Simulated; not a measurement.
# Be3AgS4: from a guess to a relaxed structure, part 2 of 4

The task: take a trial cell of Be3AgS4 to zero force and stress.

DFT PBE, scalar-relativistic, plane waves, PAW. The steps go on from the part before.

**4. Coarse relaxation**

The input, input.yaml:

```yaml
crystal:
  lattice:
    - [-3.37308553, 3.37308553, 3.37308553]
    - [3.37308553, -3.37308553, 3.37308553]
    - [3.37308553, 3.37308553, -3.37308553]
  atoms:
    - { symbol: Be, position: [0.5, 0.5, 0.0] }
    - { symbol: Be, position: [0.0, 0.5, 0.5] }
    - { symbol: Be, position: [0.5, 0.0, 0.5] }
    - { symbol: Ag, position: [0.0, 0.0, 0.0] }
    - { symbol: S, position: [0.30707416, 0.0, 0.0] }
    - { symbol: S, position: [0.0, 0.0, 0.30707416] }
    - { symbol: S, position: [0.69292584, 0.69292584, 0.69292584] }
    - { symbol: S, position: [0.0, 0.30707416, 0.0] }
basis:
  ecutwfc: 420
kpoints:
  mp_grid: { grid: [4, 4, 4] }
hamiltonian:
  xc: pbe
scf:
  occupations: { method: gaussian, width: 0.1 }
  lower_state_search: "off"
output:
  forces: true
  stress: true
  eigenvalues: true
relax:
  adjacent_minimum: "off"
  f_tol: 0.04
  max_steps: 70
  cell: { stress_tol: 0.4 }
```

Launch:

```bash
$ dft run input.yaml --threads 1 --pin off --max-ram 2048MiB --backend cpu --events-out ev --progress --plain --runs-dir out
```

Output:

```text
Warning: RAYON_NUM_THREADS=1 ignored (pool sized by the plan → 1); use --threads N
Engine: dft, x86_64-unknown-linux-gnu
Pseudopotentials: kind: paw
Pseudopotential: Be, paw, valence charge 2, recommended cutoff 420 eV (normal), Be.paw
Pseudopotential: Ag, paw, valence charge 19, recommended cutoff 420 eV (normal), Ag.paw
Pseudopotential: S, paw, valence charge 6, recommended cutoff 420 eV (normal), S.paw
Functional definition: PBE
  parameter kappa = 0.804
  parameter beta = 0.06672455060314922
  exchange = pbe_x(kappa = kappa, mu = beta*pi^2/3)
  correlation = pbe_c(beta = beta)
Crystal: 8 atoms, lattice volume = 153.512 Å³
Basis set: ecut = 420 eV, 3043 PW (Γ), exchange–correlation on 80×80×80 points (8 copies of the dense FFT grid, shifted against one another)
Bands: 33, of which v1, the nominal top of the filled ones, is band 25 counted from 1 (24 counted from 0)
Symmetry: 24 space group operations
Space group: I-43m (ITA 217), of the structure as read, at distance tolerance 5.4e-5 Å
k-points: 8 of 64 (time reversal used)
Non-local potential: Be, projectors of the file, l = 0: 2, l = 1: 2, l = 2: 1
Non-local potential: Ag, projectors of the file, l = 0: 3, l = 1: 2, l = 2: 2, l = 3: 1
Non-local potential: S, projectors of the file, l = 0: 2, l = 1: 2, l = 2: 2
PAW form: soft (Blöchl's): semilocal exchange-correlation on the pseudo side does not see the compensation charge
PAW one-centre angular grid: Be, 110 points (default); XC on 64 Gauss nodes
PAW one-centre angular grid: Ag, 590 points (default); XC on 64 Gauss nodes
PAW one-centre angular grid: S, 110 points (default); XC on 64 Gauss nodes
Initial density: superposition of atomic densities (neutral atoms: chi_scale 0, normalization atom), corrected by the library's trained network
Initial wavefunctions: pseudopotential atomic-orbital guess
Functional: x = pbe(κ = 0.804, μ = 0.2195149727645171), c = pbe(β = 0.06672455060314922)
SCF iter   1: F=—  HF=-11453.832248 eV  |F-HF|=—  |Δ(HF+E_count)|=         —  Δρ=7.01e-3  dr2=5.46e-2  ethr=1.77e-3  ⟨swp⟩=7.5  Hψ=1288  notcnv=0
preconditioner: auto → Resta (q_TF=auto, 2.255 Å⁻¹)  ε∞=5.0  [insulator: Δε(μ)=0.137 eV  Ē_g=9.638 eV  σ=0.100 eV  W_gap=0.54  n_scr=18 (ndim 8)  ℏωp=19.2 eV  f_vac=0.000  D(μ)=3.36/eV (n_scr^D=18)  ε∞_Penn≈5.0]
SCF iter   2: F=—  HF=-11453.818475 eV  |F-HF|=—  |Δ(HF+E_count)|=   1.38e-2  Δρ=3.92e-3  dr2=1.57e-2  ethr=1.11e-4  ⟨swp⟩=1.6  Hψ=379  notcnv=0
SCF iter   3: F=—  HF=-11453.821819 eV  |F-HF|=—  |Δ(HF+E_count)|=   3.34e-3  Δρ=1.07e-3  dr2=1.59e-3  ethr=3.20e-5  ⟨swp⟩=3.0  Hψ=462  notcnv=0
SCF iter   4: F=—  HF=-11453.821760 eV  |F-HF|=—  |Δ(HF+E_count)|=   5.91e-5  Δρ=2.87e-4  dr2=1.74e-4  ethr=3.25e-6  ⟨swp⟩=2.1  Hψ=429  notcnv=0
SCF iter   5: F=—  HF=-11453.821810 eV  |F-HF|=—  |Δ(HF+E_count)|=   5.07e-5  Δρ=6.45e-5  dr2=8.18e-6  ethr=3.56e-7  ⟨swp⟩=2.0  Hψ=339  notcnv=0
SCF iter   6: F=—  HF=-11453.821792 eV  |F-HF|=—  |Δ(HF+E_count)|=   1.85e-5  Δρ=1.73e-5  dr2=5.73e-7  ethr=1.67e-8  ⟨swp⟩=2.0  Hψ=350  notcnv=0
SCF iter   7: F=-11453.821792 eV  HF=-11453.821792 eV  |F-HF|=1.98e-8  |Δ(HF+E_count)|=   3.72e-7  Δρ=3.76e-6  dr2=2.23e-8  ethr=2.04e-10  ⟨swp⟩=10.1  Hψ=1274  notcnv=0
SCF 1 converged in 7 iterations: F = -11453.821792 eV  dr2 = 2.23e-8
relax step   1: F+E_penalty+E_count = -11453.82179208 eV  Δ(F+E_penalty+E_count) = +0.000e0 eV  max|allowed force component| = 1.289e1 eV/Å  Δτ_max = 0.0000 Å  P = +45.752 GPa  Ω = 153.512 Å³  (7 SCF iters, dr2 threshold 1.00e-7 eV, accepted)
Crystal: 8 atoms, lattice volume = 158.527 Å³
Basis set: ecut = 420 eV, 3055 PW (Γ), exchange–correlation on 80×80×80 points (8 copies of the dense FFT grid, shifted against one another)
Initial density: handed on by an earlier stage of this run
Initial wavefunctions: those handed on with the density
SCF iter   1: F=—  HF=-11466.344570 eV  |F-HF|=—  |Δ(HF+E_count)|=         —  Δρ=2.59e-2  dr2=1.94e0  ethr=3.10e-3  ⟨swp⟩=8.0  Hψ=1136  notcnv=0  defer=1
preconditioner: auto → Kerker (q_TF=auto, 2.243 Å⁻¹)  [metal: Δε(μ)=0.100 eV  Ē_g=8.832 eV  σ=0.100 eV  W_gap=0.45  n_scr=18 (ndim 8)  ℏωp=18.9 eV  f_vac=0.000  D(μ)=4.71/eV (n_scr^D=42)]
SCF iter   2: F=—  HF=-11465.978060 eV  |F-HF|=—  |Δ(HF+E_count)|=   3.67e-1  Δρ=1.01e-2  dr2=1.76e-1  ethr=3.10e-3  ⟨swp⟩=2.0  Hψ=503  notcnv=0  defer=12
SCF iter   3: F=—  HF=-11465.944983 eV  |F-HF|=—  |Δ(HF+E_count)|=   3.31e-2  Δρ=4.59e-3  dr2=5.53e-2  ethr=3.58e-4  ⟨swp⟩=1.4  Hψ=336  notcnv=0  defer=16
SCF iter   4: F=—  HF=-11465.934146 eV  |F-HF|=—  |Δ(HF+E_count)|=   1.08e-2  Δρ=1.09e-3  dr2=2.40e-3  ethr=1.13e-4  ⟨swp⟩=2.8  Hψ=474  notcnv=0  defer=16
SCF iter   5: F=—  HF=-11465.934272 eV  |F-HF|=—  |Δ(HF+E_count)|=   1.27e-4  Δρ=5.93e-4  dr2=6.72e-4  ethr=4.91e-6  ⟨swp⟩=2.1  Hψ=410  notcnv=0  defer=16
SCF iter   6: F=—  HF=-11465.934186 eV  |F-HF|=—  |Δ(HF+E_count)|=   8.62e-5  Δρ=9.57e-5  dr2=1.98e-5  ethr=1.37e-6  ⟨swp⟩=2.0  Hψ=382  notcnv=0  defer=16
SCF iter   7: F=—  HF=-11465.934190 eV  |F-HF|=—  |Δ(HF+E_count)|=   4.07e-6  Δρ=4.60e-5  dr2=4.73e-6  ethr=4.05e-8  ⟨swp⟩=2.5  Hψ=399  notcnv=0  defer=16
SCF iter   8: F=-11465.934190 eV  HF=-11465.934190 eV  |F-HF|=4.06e-7  |Δ(HF+E_count)|=   9.31e-8  Δρ=1.36e-5  dr2=4.88e-7  ethr=1.63e-9  ⟨swp⟩=8.8  Hψ=1288  notcnv=0
SCF 2 converged in 8 iterations: F = -11465.934190 eV  dr2 = 4.88e-7
relax step   2: F+E_penalty+E_count = -11465.93418974 eV  Δ(F+E_penalty+E_count) = -1.211e1 eV  max|allowed force component| = 4.862e0 eV/Å  Δτ_max = 0.1949 Å  P = +10.815 GPa  Ω = 158.527 Å³  energy of the carried Pulay correction = -8.530e-4 eV  (8 SCF iters, dr2 threshold 8.00e-7 eV, accepted)
Crystal: 8 atoms, lattice volume = 139.307 Å³
Basis set: ecut = 420 eV, 2731 PW (Γ), exchange–correlation on 80×80×80 points (8 copies of the dense FFT grid, shifted against one another)
iter 1 solved again at ethr=6.46e-4 eV; its pass at ethr=3.10e-3 eV (dr2=3.17e-1 eV) is discarded
SCF iter   1: F=—  HF=-11470.183136 eV  |F-HF|=—  |Δ(HF+E_count)|=         —  Δρ=1.43e-2  dr2=3.07e-1  ethr=6.46e-4  ⟨swp⟩=1.1  Hψ=1341  notcnv=0
preconditioner: auto → Kerker (q_TF=auto, 2.292 Å⁻¹)  [metal: Δε(μ)=0.019 eV  Ē_g=8.687 eV  σ=0.100 eV  W_gap=0.11  n_scr=18 (ndim 8)  ℏωp=20.1 eV  f_vac=0.000  D(μ)=5.88/eV (n_scr^D=54)]
SCF iter   2: F=—  HF=-11470.131788 eV  |F-HF|=—  |Δ(HF+E_count)|=   5.13e-2  Δρ=4.90e-3  dr2=1.79e-2  ethr=6.27e-4  ⟨swp⟩=2.1  Hψ=453  notcnv=0
SCF iter   3: F=—  HF=-11470.130688 eV  |F-HF|=—  |Δ(HF+E_count)|=   1.10e-3  Δρ=2.56e-3  dr2=6.47e-3  ethr=3.64e-5  ⟨swp⟩=1.2  Hψ=352  notcnv=0
SCF iter   4: F=—  HF=-11470.130573 eV  |F-HF|=—  |Δ(HF+E_count)|=   1.15e-4  Δρ=3.73e-4  dr2=2.34e-4  ethr=1.32e-5  ⟨swp⟩=2.4  Hψ=450  notcnv=0
SCF iter   5: F=—  HF=-11470.130475 eV  |F-HF|=—  |Δ(HF+E_count)|=   9.75e-5  Δρ=1.46e-4  dr2=3.58e-5  ethr=4.77e-7  ⟨swp⟩=2.0  Hψ=381  notcnv=0
SCF iter   6: F=—  HF=-11470.130472 eV  |F-HF|=—  |Δ(HF+E_count)|=   3.20e-6  Δρ=2.61e-5  dr2=1.67e-6  ethr=7.31e-8  ⟨swp⟩=2.1  Hψ=371  notcnv=0
SCF iter   7: F=-11470.130472 eV  HF=-11470.130472 eV  |F-HF|=8.69e-8  |Δ(HF+E_count)|=   1.15e-7  Δρ=1.11e-5  dr2=1.87e-7  ethr=1.63e-9  ⟨swp⟩=8.4  Hψ=1236  notcnv=0
SCF 3 converged in 7 iterations: F = -11470.130472 eV  dr2 = 1.87e-7
relax step   3: F+E_penalty+E_count = -11470.13047203 eV  Δ(F+E_penalty+E_count) = -4.196e0 eV  max|allowed force component| = 2.892e0 eV/Å  Δτ_max = 0.1943 Å  P = +4.828 GPa  Ω = 139.307 Å³  energy of the carried Pulay correction = +2.575e-3 eV  (7 SCF iters, dr2 threshold 8.00e-7 eV, accepted)
[... 11 lines left out ...]
relax step   4: F+E_penalty+E_count = -11472.54223862 eV  Δ(F+E_penalty+E_count) = -2.412e0 eV  max|allowed force component| = 1.418e0 eV/Å  Δτ_max = 0.1965 Å  P = +2.842 GPa  Ω = 123.896 Å³  energy of the carried Pulay correction = +5.668e-3 eV  (6 SCF iters, dr2 threshold 8.00e-7 eV, accepted)
[... 12 lines left out ...]
relax step   5: F+E_penalty+E_count = -11473.25334498 eV  Δ(F+E_penalty+E_count) = -7.111e-1 eV  max|allowed force component| = 5.091e-1 eV/Å  Δτ_max = 0.1665 Å  P = +6.069 GPa  Ω = 112.714 Å³  energy of the carried Pulay correction = +8.137e-3 eV  (6 SCF iters, dr2 threshold 8.00e-7 eV, accepted)
[... 12 lines left out ...]
relax step   6: F+E_penalty+E_count = -11473.15526132 eV  Δ(F+E_penalty+E_count) = +9.808e-2 eV  max|allowed force component| = 4.328e-1 eV/Å  Δτ_max = 0.1956 Å  P = -4.416 GPa  Ω = 122.526 Å³  energy of the carried Pulay correction = +5.960e-3 eV  (6 SCF iters, dr2 threshold 8.00e-7 eV, rejected (line search))
[... 12 lines left out ...]
relax step   7: F+E_penalty+E_count = -11473.43936920 eV  Δ(F+E_penalty+E_count) = -1.860e-1 eV  max|allowed force component| = 4.809e-2 eV/Å  Δτ_max = 0.0605 Å  P = +0.877 GPa  Ω = 116.815 Å³  energy of the carried Pulay correction = +7.208e-3 eV  (7 SCF iters, accepted)
[... 10 lines left out ...]
relax step   8: F+E_penalty+E_count = -11473.44269249 eV  Δ(F+E_penalty+E_count) = -3.323e-3 eV  max|allowed force component| = 5.621e-3 eV/Å  Δτ_max = 0.0076 Å  P = +0.052 GPa  Ω = 117.688 Å³  energy of the carried Pulay correction = +7.014e-3 eV  (5 SCF iters, dr2 threshold 8.00e-7 eV, accepted)
Basis set: ecut = 420 eV, 2315 PW (Γ), exchange–correlation on 72×72×72 points (8 copies of the dense FFT grid, shifted against one another)
Initial wavefunctions: pseudopotential atomic-orbital guess (no wavefunctions were taken with the density)
iter 1 solved again at ethr=1.75e-6 eV; its pass at ethr=3.10e-3 eV (dr2=8.57e-4 eV) is discarded
SCF iter   1: F=—  HF=-11473.439605 eV  |F-HF|=—  |Δ(HF+E_count)|=         —  Δρ=2.88e-4  dr2=1.43e-5  ethr=1.75e-6  ⟨swp⟩=2.0  Hψ=1698  notcnv=0
preconditioner: auto → Kerker (q_TF=auto, 2.358 Å⁻¹)  [metal: Δε(μ)=0.083 eV  Ē_g=8.814 eV  σ=0.100 eV  W_gap=0.44  n_scr=18 (ndim 8)  ℏωp=21.9 eV  f_vac=0.000  D(μ)=4.90/eV (n_scr^D=42)]
SCF iter   2: F=—  HF=-11473.439524 eV  |F-HF|=—  |Δ(HF+E_count)|=   8.06e-5  Δρ=1.45e-4  dr2=6.41e-6  ethr=2.91e-8  ⟨swp⟩=2.0  Hψ=450  notcnv=0
SCF iter   3: F=—  HF=-11473.439490 eV  |F-HF|=—  |Δ(HF+E_count)|=   3.42e-5  Δρ=6.13e-5  dr2=6.38e-7  ethr=1.31e-8  ⟨swp⟩=1.9  Hψ=361  notcnv=0
SCF iter   4: F=—  HF=-11473.439501 eV  |F-HF|=—  |Δ(HF+E_count)|=   1.09e-5  Δρ=4.57e-6  dr2=1.73e-8  ethr=1.30e-9  ⟨swp⟩=2.0  Hψ=431  notcnv=0
SCF iter   5: F=-11473.439501 eV  HF=-11473.439501 eV  |F-HF|=4.44e-10  |Δ(HF+E_count)|=   5.03e-9  Δρ=8.11e-7  dr2=7.60e-10  ethr=1.04e-11  ⟨swp⟩=4.6  Hψ=860  notcnv=0
SCF 9 converged in 5 iterations: F = -11473.439501 eV  dr2 = 7.60e-10
relax step   9: F+E_penalty+E_count = -11473.43950125 eV  Δ(F+E_penalty+E_count) = +3.191e-3 eV  max|allowed force component| = 5.558e-3 eV/Å  Δτ_max = 0.0000 Å  P = +0.027 GPa  Ω = 117.688 Å³  stress off target by 2.71e-2 GPa  SCF on the basis re-selected at this cell (its energy is not comparable with the rows above)  (5 SCF iters)
basis re-selected at this cell: Δ(F+E_penalty+E_count) = +3.191e-3 eV, ΔP = -0.025 GPa vs the last step (what re-selecting the basis moved, of the pressure what is left beyond the Pulay correction that the steps carried, after the strain that the cell walked since its last selection, with what the two solves' SCF thresholds leave and, on support functions, any second-order correction that the steps lacked; it is no measure of the basis error at this ecutwfc). The dense FFT grid was sized anew with the basis: this SCF ran on 36×36×36 points, the steps before it on 40×40×40, so part of this shift can come from that change (see relax.cell in the input reference). This SCF's stress stands 2.71e-2 GPa from its target on what of the cell is left free (relax.cell.stress_tol is 4.00e-1 GPa) and its largest allowed force component is 5.56e-3 eV/Å (relax.f_tol is 4.00e-2 eV/Å): within both
SCF converged after 5 iterations
Free energy (F): -11473.439501 eV
Harris-Foulkes:  -11473.439501 eV  (|F-HF|=4.44e-10)
Internal energy: -11473.414997 eV  (E = F + TS)
E sigma→0 (E₀):  -11473.427249 eV
Entropy (-TS):   -0.024504 eV (-3.063 meV/atom)
Fermi energy:    8.876253 eV
--- Per-component energies (eV) ---
  E_band       = -305.415452
  E_kinetic    = 1001.491697
  E_local      = -4220.422669  (includes V_loc(G=0)·N_el)
  E_nonlocal   = 206.636095
  E_hartree    = 1890.452367
  E_xc         = -627.507803
  E_vxc        = -641.002670  (∫ρ·V_xc dr)
  E_paw        = -6479.699563  (= ΣΔE_a)
  E_vpaw       = -433.021325  (= ΣTr[D̂ρ^β])
  E_aug_tail   = 0.000314  (compensation charges beyond the density's cutoff)
  E_ewald      = -3244.365434
  E_smearing   = -0.024504  (= −TS)
  E_closure    = -0.000000  (closes the sum)
  Σ components = -11473.439501   (vs F -11473.439501, Δ=0.00e0)
--- Forces (eV/Å), atoms counted from 1 ---
  atom   1  Be    -0.00000000    -0.00000000    -0.00000000
  atom   2  Be     0.00000000    -0.00000000    -0.00000000
  atom   3  Be     0.00000000    -0.00000000    -0.00000000
  atom   4  Ag    -0.00000000     0.00000000    -0.00000000
  atom   5  S      0.00555825    -0.00555825    -0.00555825
  atom   6  S     -0.00555825    -0.00555825     0.00555825
  atom   7  S      0.00555825     0.00555825     0.00555825
  atom   8  S     -0.00555825     0.00555825    -0.00555825
  max |Σ_I F_I| component: 1.10e-16 eV/Å
--- Stress (GPa, compression-positive) ---
        0.027062      -0.000000      -0.000000
       -0.000000       0.027062       0.000000
       -0.000000       0.000000       0.027062
  P = ⅓ Tr σ = 0.0271 GPa (0.271 kbar)
--- Band table (eV; the first three rows and the last of 8) ---
  k-point 0: bands = ["-83.1593", "-46.6521", "-46.6521", "-46.6521", "-5.8175", "-3.2379", "-3.2379", "-3.2379", "3.3954", "3.3954", "3.3954", "3.4841", "3.4841", "3.4841", "3.9188", "3.9188", "4.5774", "4.5774", "4.5774", "6.7841", "7.9104", "7.9104", "7.9545", "7.9545", "7.9545", "9.5415", "10.0576", "10.0576", "12.5299", "15.5792", "15.5792", "15.5792", "15.7927"]
  k-point 1: bands = ["-83.1593", "-46.6521", "-46.6521", "-46.6521", "-5.4934", "-3.6569", "-3.3436", "-3.2876", "2.7154", "2.9103", "3.1488", "3.3421", "3.3699", "4.1448", "4.4391", "4.5622", "4.6772", "4.6801", "5.2643", "6.4783", "7.1010", "8.0001", "8.2353", "8.2604", "8.5925", "9.6089", "10.0455", "10.6750", "13.1210", "13.5405", "13.9709", "14.4393", "15.0916"]
  k-point 2: bands = ["-83.1593", "-46.6521", "-46.6521", "-46.6521", "-4.7062", "-4.5546", "-3.4419", "-3.3344", "2.3255", "2.8697", "3.0002", "3.1292", "3.4246", "4.3092", "4.6259", "4.8062", "5.0410", "5.6740", "5.8731", "6.2832", "6.5120", "6.7834", "7.8484", "8.7117", "9.2802", "10.6581", "11.2725", "11.5356", "11.8413", "12.3774", "12.9552", "13.7800", "14.2665"]
  k-point 7: bands = ["-83.1593", "-46.6521", "-46.6521", "-46.6521", "-4.3197", "-4.3197", "-4.3197", "-2.3768", "1.3028", "1.3028", "2.1249", "2.8824", "2.8824", "2.8824", "4.9864", "4.9864", "6.5112", "6.5112", "6.5112", "8.7593", "8.7593", "8.7593", "8.7826", "8.7826", "8.7826", "10.7861", "10.7861", "10.7861", "12.3855", "12.4695", "12.4695", "12.4695", "14.3672"]
--- Relaxed structure (8 steps of the walk, 7 accepted, 1 SCFs on fresh bases) ---
  F+E_penalty+E_count = -11473.43950125 eV   max|allowed force component| = 5.558e-3 eV/Å   (the final SCF, on the basis selected at the relaxed cell)
  cell:  # Å, volume = 117.6876 Å³
    - [-3.0871442144887693, 3.0871442144887697, 3.0871442144887697]
    - [3.0871442144887693, -3.0871442144887697, 3.0871442144887697]
    - [3.0871442144887693, 3.0871442144887697, -3.0871442144887697]
  atoms:
    - { symbol: Be, position: [0.5, 0.5, 1.6071370898287127e-19] }
    - { symbol: Be, position: [-1.928564507794449e-18, 0.5, 0.5] }
    - { symbol: Be, position: [0.5, -4.821411269486119e-19, 0.5] }
    - { symbol: Ag, position: [-1.928564507794447e-18, -4.8214112694861535e-19, 1.6071370898286703e-19] }
    - { symbol: S, position: [0.44750165904414807, 2.7755575615628914e-17, 2.7755575615628914e-17] }
    - { symbol: S, position: [-2.7755575615628914e-17, -2.7755575615628914e-17, 0.447501659044148] }
    - { symbol: S, position: [0.5524983409558522, 0.5524983409558522, 0.5524983409558522] }
    - { symbol: S, position: [2.7755575615628914e-17, 0.44750165904414807, 0.0] }
```

Run time: 18 s. Hardware: 1 thread of Intel Xeon 6975P-C (Granite Rapids), shared host; peak memory 0.4 GiB.

Relaxation path:

```csv
step,energy from step 1 (eV/cell),largest force component (eV/Å),pressure (GPa),volume (Å³)
1,0.0000,12.8910,45.75,153.51
2,-12.1124,4.8618,10.82,158.53
3,-16.3087,2.8917,4.83,139.31
4,-18.7204,1.4182,2.84,123.90
5,-19.4316,0.5091,6.07,112.71
6,-19.3335,0.4328,-4.42,122.53
7,-19.6176,0.0481,0.88,116.81
8,-19.6209,0.0056,0.05,117.69
9,-19.6177,0.0056,0.03,117.69
```

Step 1 is the start. Step 9 repeats the geometry before it on a plane-wave basis chosen anew for that cell, so its energy need not be comparable with the rows above. Step 6 was tried and not accepted.

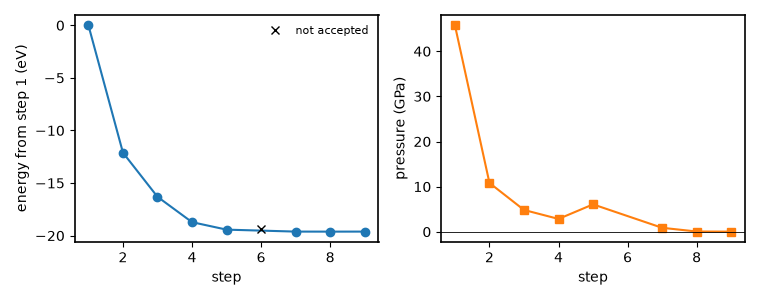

Energy and pressure along the relaxation.

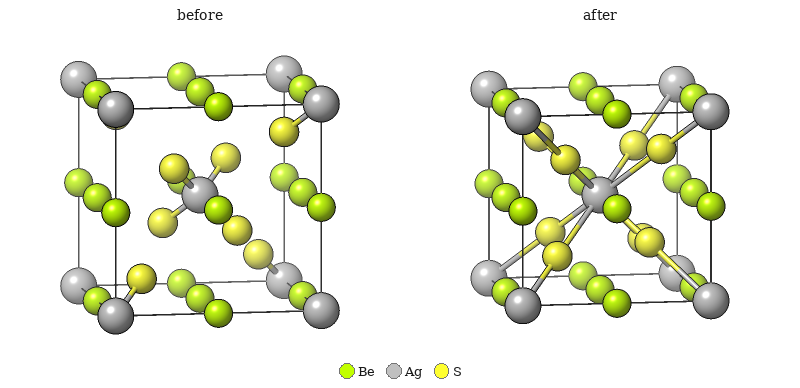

Before and after, at one scale.

Lengths and angles in the start's conventional setting:

|  | before | after | change |
| --- | --- | --- | --- |
| a (Å) | 6.746 | 6.174 | -8.5 % |
| b (Å) | 6.746 | 6.174 | -8.5 % |
| c (Å) | 6.746 | 6.174 | -8.5 % |
| volume (Å³/atom) | 19.19 | 14.71 | -23.3 % |
| shortest distance (Å) | 1.794 | 2.393 | +33.4 % |
| space group (0.01 Å) | I-43m | I-43m | same |

Forces and stress were held to the start's 24 operations: a distortion of lower symmetry was not tested.

(Part 2 of 4 ends here.)
